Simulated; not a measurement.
# Neighbours in GaP, shell by shell

GaP (space group F4̄3m, No. 216), a = 5.505 Å. The picture shows the structure after relaxing cell and atoms with PBE.

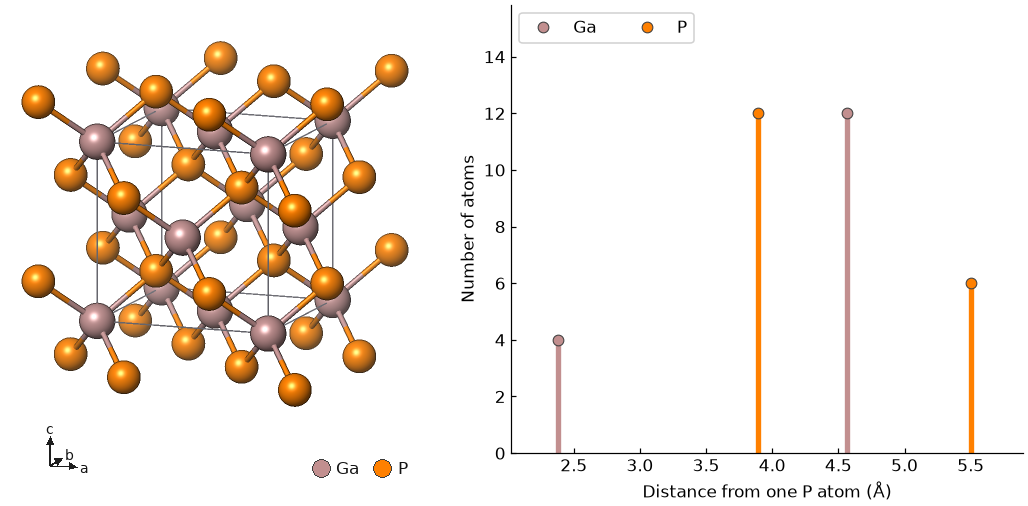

Counting outward from one P, the atoms come in shells: 4 Ga at 2.38 Å, 12 P at 3.89 Å, 12 Ga at 4.56 Å and 6 P at 5.51 Å. These are the distances at which a pair distribution function of the crystal peaks. The nearest other P atoms lie 3.89 Å away, 1.63 times as far as the first shell.

| distance (Å) | element | atoms |
| --- | --- | --- |
| 2.384 | Ga | 4 |
| 3.893 | P | 12 |
| 4.565 | Ga | 12 |
| 5.505 | P | 6 |

The run (cell relaxation, PBE, GaP, 2 atoms, k-mesh 9×9×9, cutoff 420 eV) took 6.3 s on 2 threads of Arm Neoverse N1, shared host.
